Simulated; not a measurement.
**Mo2N: single-point calculation**

System: Mo2N (I4₁/amd, 6 atoms in the cell).
Method: DFT r2SCAN, scalar-relativistic, plane waves, PAW, no spin polarisation.

The structure derives from an entry of the Crystallography Open Database. It belongs to a series of runs on one base structure; here: functional: r2SCAN. Figures and captions count atoms from 1; the log counts them from 0 in places.

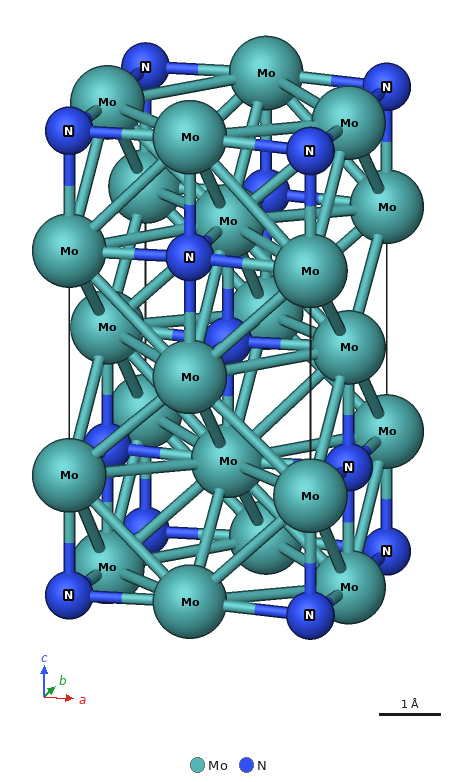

Figure 1. The input geometry (ball-and-stick view of the cell 2 times as large as that of the calculation, set on its symmetry axes, seen slightly off an axis). An atom can appear more than once, as a periodic image. Near neighbours in the periodic cell (some may lie outside the picture): Mo has 12 Mo at 2.81 to 2.99 Å and 3 N at 2.06 to 2.10 Å; N has 6 Mo at 2.06 to 2.10 Å.

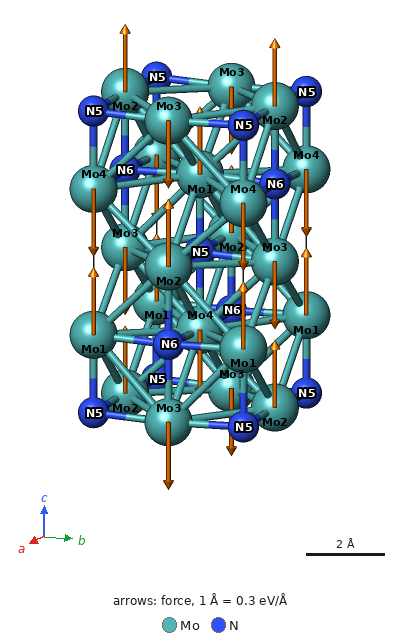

Figure 2. Forces on the atoms as orange arrows (ball-and-stick view of the cell 2 times as large as that of the calculation, set on its symmetry axes, seen slightly off an axis; atoms are numbered from 1 in the order of the input). The largest act on all 4 Mo atoms (0.54 eV/Å). The geometry is not a stationary point of this energy.

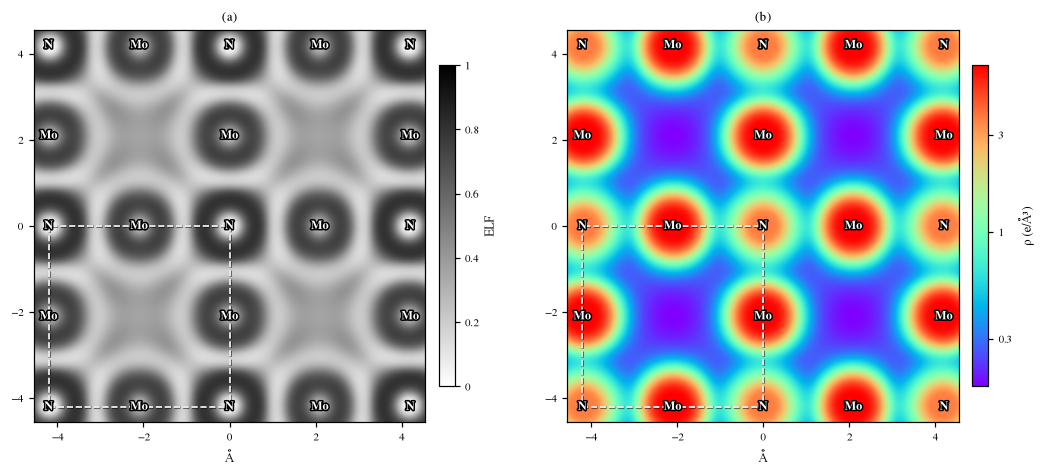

Figure 3. (a) ELF; (b) valence electron density on the (001) plane of the conventional cell. Mo–Mo (2.97 Å): ρ at the midpoint is about 0.28 e/Å³; the ELF is about 0.25 at the midpoint; no shared electron pair. Away from the nuclei the density in this plane falls to 0.18 e/Å³ at its lowest. The strong features right at Mo lie inside the PAW spheres (semicore, d or f shells) and say nothing about bonding. In a PAW calculation such maps are meaningful between the atoms, not at the nuclei.

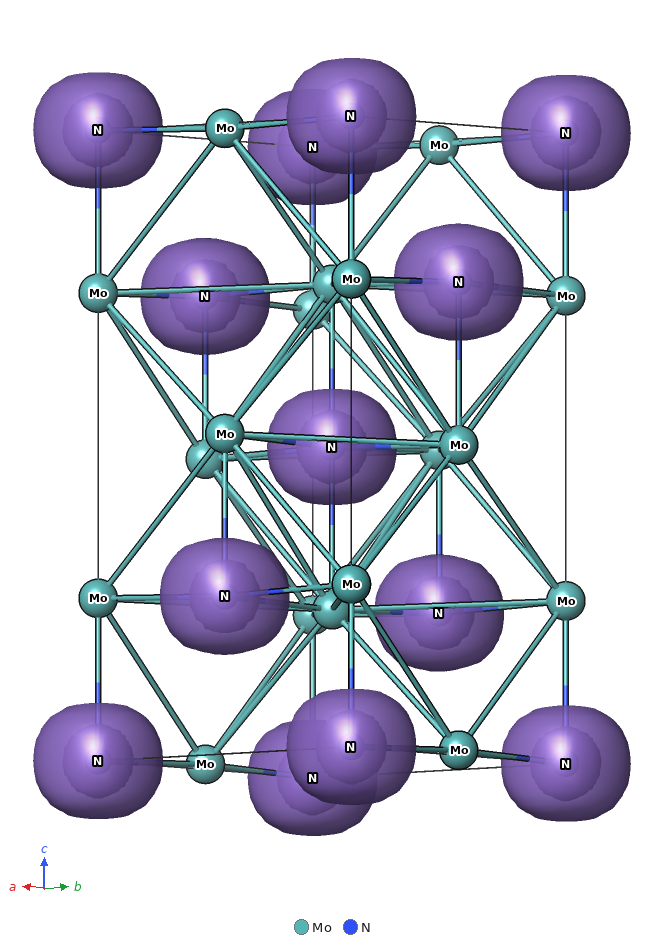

Figure 4. Isosurface of the electron localisation function at 0.7 (purple), seen at an oblique angle. Core shells and regions of very low density are left out. Sticks mark near contacts. The outline is the cell set on symmetry axes. Profiles from the grid: Mo–N (2.06 Å): the ELF peaks at about 0.80 in the valence shell of N, 0.6 Å from its nucleus, and drops to about 0.20 between the two atoms (no shared pair; the contact is polar). Mo–Mo (2.81 Å): the ELF is about 0.40 at the midpoint (no localised pair between them).

These pictures come from the run below.

### Input file
```yaml
crystal:
  lattice:
    - [-2.1, 2.1, 4.0]
    - [2.1, -2.1, 4.0]
    - [2.1, 2.1, -4.0]
  atoms:
    - { symbol: Mo, position: [0.258, 0.258, 0.0] }
    - { symbol: Mo, position: [0.008, 0.508, 0.5] }
    - { symbol: Mo, position: [0.492, 0.992, 0.5] }
    - { symbol: Mo, position: [0.742, 0.742, 0.0] }
    - { symbol: "N", position: [0.0, 0.0, 0.0] }
    - { symbol: "N", position: [0.75, 0.25, 0.5] }
basis:
  ecutwfc: 500
kpoints:
  mp_grid: { grid: [12, 12, 12] }
hamiltonian:
  xc: r2scan
scf:
  occupations: { method: gaussian, width: 0.1 }
output:
  forces: true
  stress: true
  eigenvalues: true
  write_density: true
  write_potential: true
  elf: true
  volumetric_format: npy
```

Command:
```bash
dft run input.yaml --threads 1 --pin off --max-ram 2560MiB --backend cpu --events-out ev --progress --plain --runs-dir out
```

### Output
```
Engine: dft, aarch64-unknown-linux-gnu
Pseudopotentials: kind: paw
Pseudopotential: Mo, paw, valence charge 14, recommended cutoff 500 eV (meta_gga), Mo.paw
Pseudopotential: N, paw, valence charge 5, recommended cutoff 500 eV (meta_gga), N.paw
Functional definition: r2SCAN
  parameter k0 = 0.174
  parameter k1 = 0.065
  parameter a1 = 4.9479
  exchange = r2scan_x(k0 = k0, k1 = k1, a1 = a1)
  correlation = r2scan_c
Crystal: 6 atoms, lattice volume = 70.560 Å³
Basis set: ecut = 500 eV, 1783 PW (Γ), exchange–correlation on 160×160×160 points (64 copies of the dense FFT grid, shifted against one another)
Bands: 40, of which v1, the nominal top of the filled ones, is band 33 counted from 1 (32 counted from 0)
Symmetry: 16 space group operations
Space group: I41/amd (ITA 141), of the structure as read, at distance tolerance 4.1e-5 Å
k-points: 163 of 1728
Non-local potential: Mo, projectors of the file, l = 0: 3, l = 1: 2, l = 2: 2, l = 3: 1
Non-local potential: N, projectors of the file, l = 0: 2, l = 1: 2, l = 2: 1
PAW form: soft (Blöchl's): semilocal exchange-correlation on the pseudo side does not see the compensation charge
PAW frozen core: Mo, regenerated for the run's functional (the file was generated under x = pbe(κ = 0.804, μ = 0.2195149727645171), c = pbe(β = 0.06672455060314922))
PAW frozen core: N, regenerated for the run's functional (the file was generated under x = pbe(κ = 0.804, μ = 0.2195149727645171), c = pbe(β = 0.06672455060314922))
PAW one-centre angular grid: Mo, 590 points (default); XC on 160 Gauss nodes
PAW one-centre angular grid: N, 302 points (default); XC on 160 Gauss nodes
Initial density: superposition of atomic densities (neutral atoms: chi_scale 0, normalization atom), corrected by the library's trained network
Initial wavefunctions: pseudopotential atomic-orbital guess
Functional: x = r2scan, c = r2scan; τ floored in thin density (d = 2e-4 eV/Å³)
SCF iter   1: F=—  HF=-20641.760720 eV  |F-HF|=—  |Δ(HF+E_count)|=         —  Δρ=1.12e-2  dr2=5.44e-2  dr2_τ=3.30e-1  ethr=1.77e-3  ⟨swp⟩=5.4  Hψ=23582  notcnv=0
preconditioner: auto → Kerker (q_TF=auto, 2.698 Å⁻¹)  [metal: Δε(μ)=0.005 eV  Ē_g=7.650 eV  σ=0.100 eV  W_gap=0.03  n_scr=22 (ndim 8)  ℏωp=25.8 eV  f_vac=0.000  D(μ)=3.83/eV (n_scr^D=34)]
SCF iter   2: F=—  HF=-20641.860384 eV  |F-HF|=—  |Δ(HF+E_count)|=   9.97e-2  Δρ=6.82e-3  dr2=1.74e-2  dr2_τ=8.19e-4  ethr=8.24e-5  ⟨swp⟩=2.1  Hψ=11638  notcnv=0  defer=154
SCF iter   3: F=—  HF=-20641.864060 eV  |F-HF|=—  |Δ(HF+E_count)|=   3.68e-3  Δρ=1.62e-3  dr2=2.10e-3  dr2_τ=2.08e-4  ethr=2.64e-5  ⟨swp⟩=2.1  Hψ=10713  notcnv=0  defer=154
SCF iter   4: F=—  HF=-20641.863958 eV  |F-HF|=—  |Δ(HF+E_count)|=   1.02e-4  Δρ=9.51e-4  dr2=5.45e-4  dr2_τ=1.34e-4  ethr=3.19e-6  ⟨swp⟩=2.0  Hψ=9050  notcnv=0  defer=154
SCF iter   5: F=—  HF=-20641.863954 eV  |F-HF|=—  |Δ(HF+E_count)|=   4.28e-6  Δρ=5.00e-4  dr2=1.50e-4  dr2_τ=3.90e-6  ethr=8.26e-7  ⟨swp⟩=2.0  Hψ=7421  notcnv=0  defer=154
SCF iter   6: F=—  HF=-20641.863961 eV  |F-HF|=—  |Δ(HF+E_count)|=   7.57e-6  Δρ=1.60e-4  dr2=1.55e-5  dr2_τ=3.76e-7  ethr=2.27e-7  ⟨swp⟩=2.0  Hψ=8609  notcnv=0  defer=154
SCF iter   7: F=—  HF=-20641.863962 eV  |F-HF|=—  |Δ(HF+E_count)|=   1.12e-6  Δρ=3.38e-5  dr2=7.01e-7  dr2_τ=2.64e-8  ethr=2.35e-8  ⟨swp⟩=2.0  Hψ=9035  notcnv=0  defer=156
SCF iter   8: F=-20641.863962 eV  HF=-20641.863962 eV  |F-HF|=1.52e-9  |Δ(HF+E_count)|=   1.05e-7  Δρ=2.65e-6  dr2=3.43e-9  dr2_τ=2.16e-10  ethr=1.52e-10  ⟨swp⟩=11.5  Hψ=44123  notcnv=0
SCF 1 converged in 8 iterations: F = -20641.863962 eV  dr2 = 3.43e-9
  greatest PAW one-centre occupation: 0.997 electrons in one spin orbital (limit 2), on the Mo atom at site 3 (counted from 0), in its partial waves of l = 0
SCF converged after 8 iterations
Free energy (F): -20641.863962 eV
Harris-Foulkes:  -20641.863962 eV  (|F-HF|=1.52e-9)
Internal energy: -20641.844655 eV  (E = F + TS)
E sigma→0 (E₀):  -20641.854309 eV
Entropy (-TS):   -0.019307 eV (-3.218 meV/atom)
Fermi energy:    21.496740 eV
--- Per-component energies (eV) ---
  E_band       = -185.880502
  E_kinetic    = 2035.440005
  E_local      = -3351.612871  (includes V_loc(G=0)·N_el)
  E_nonlocal   = 659.864183
  E_hartree    = 1104.421800
  E_xc         = -836.629601
  E_vxc        = -1198.415123  (∫ρ·V_xc dr)
  E_paw        = -13126.918514  (= ΣΔE_a)
  E_vpaw       = -617.421950  (= ΣTr[D̂ρ^β])
  E_aug_tail   = 0.000062  (compensation charges beyond the density's cutoff)
  E_vtau       = 77.421844  (kinetic-family band-sum trace: ∫τ·v_τ [+ j·A + Jᵃ·Aᵃ] dr)
  E_ewald      = -7125.465775
  E_core_change = -0.943944  (= ΣΔE_core)
  E_smearing   = -0.019307  (= −TS)
  E_closure    = 0.000000  (closes the sum)
  Σ components = -20641.863962   (vs F -20641.863962, Δ=0.00e0)
--- Forces (eV/Å), atoms counted from 1 ---
  atom   1  Mo     0.00000000     0.00000000     0.54216787
  atom   2  Mo     0.00000000    -0.00000000     0.54216787
  atom   3  Mo     0.00000000     0.00000000    -0.54216787
  atom   4  Mo     0.00000000    -0.00000000    -0.54216787
  atom   5  N      0.00000000    -0.00000000     0.00000000
  atom   6  N      0.00000000     0.00000000     0.00000000
  max |Σ_I F_I| component: 2.22e-16 eV/Å
--- Stress (GPa, compression-positive) ---
        7.958731       0.000000      -0.000000
        0.000000       7.958731      -0.000000
        0.000000      -0.000000       7.100463
  P = ⅓ Tr σ = 7.6726 GPa (76.726 kbar)
--- Band table (eV; the first three rows and the last of 163) ---
  k-point 0: bands = ["-42.2818", "-42.0552", "-42.0496", "-42.0179", "-16.1318", "-15.8562", "-15.8562", "-15.8399", "-15.8399", "-15.5716", "-15.5589", "-15.3856", "-15.3856", "-15.1038", "-14.9260", "-14.9260", "2.6724", "3.1490", "14.2276", "15.2406", "15.2406", "15.3655", "15.5667", "15.7137", "15.7137", "15.9919", "16.6210", "19.2212", "19.2212", "19.8705", "20.5485", "20.5485", "20.7501", "20.7501", "21.2633", "21.8767", "23.4172", "23.8301", "24.1730", "24.2677"]
  k-point 1: bands = ["-42.2741", "-42.0583", "-42.0529", "-42.0191", "-16.1132", "-15.9124", "-15.9060", "-15.8287", "-15.8083", "-15.5574", "-15.5234", "-15.3685", "-15.3683", "-15.1183", "-14.9629", "-14.9272", "2.7745", "3.2352", "14.1333", "14.7594", "14.9715", "15.4655", "15.5287", "15.5390", "15.7363", "16.2978", "16.7628", "19.1417", "19.2961", "19.7027", "20.0971", "20.5591", "20.6978", "20.7712", "21.9258", "22.1572", "23.0976", "23.7698", "24.0671", "24.1040"]
  k-point 2: bands = ["-42.2523", "-42.0668", "-42.0620", "-42.0233", "-16.0583", "-16.0317", "-16.0303", "-15.7551", "-15.7232", "-15.6016", "-15.4586", "-15.3178", "-15.3070", "-15.1605", "-15.0516", "-14.9306", "3.0619", "3.4764", "13.8597", "14.0531", "14.4771", "14.8768", "15.0909", "15.3735", "16.1441", "16.7678", "17.2871", "18.9404", "19.5058", "19.5185", "19.6002", "20.2466", "20.9090", "21.1860", "22.1263", "22.6200", "22.6886", "23.3904", "23.9638", "24.0867"]
  k-point 162: bands = ["-42.1535", "-42.1535", "-42.0500", "-42.0500", "-16.1397", "-16.1397", "-15.6728", "-15.6728", "-15.6085", "-15.6085", "-15.5191", "-15.5191", "-15.2295", "-15.2295", "-15.0193", "-15.0193", "2.9702", "2.9702", "14.4558", "14.4558", "15.4584", "15.4584", "16.1176", "16.1176", "16.1276", "16.1276", "16.9943", "16.9943", "17.5766", "17.5766", "21.6085", "21.6085", "21.6361", "21.6361", "22.2311", "22.2311", "23.4737", "23.4737", "24.2333", "24.2333"]
```

### Summary

| quantity | value |
| --- | --- |
| outcome | converged |
| space group (tolerance 0.01 Å) | I4₁/amd (141) |
| electrons treated | 66 |
| free energy | −20641.8640 eV |
| Fermi energy | 21.497 eV |
| gap on the k-point mesh | none (metallic) |
| pressure | 7.67 GPa |
| largest force (length of the vector) | 0.542 eV/Å |
| hardware | 1 thread of Arm Neoverse V2, 24 GiB of memory available, shared host |
| wall time | 79 s |
| peak memory | 0.89 GiB |

### Notes

The cell is under a pressure of 7.7 GPa at this level, so it is not at its equilibrium volume.
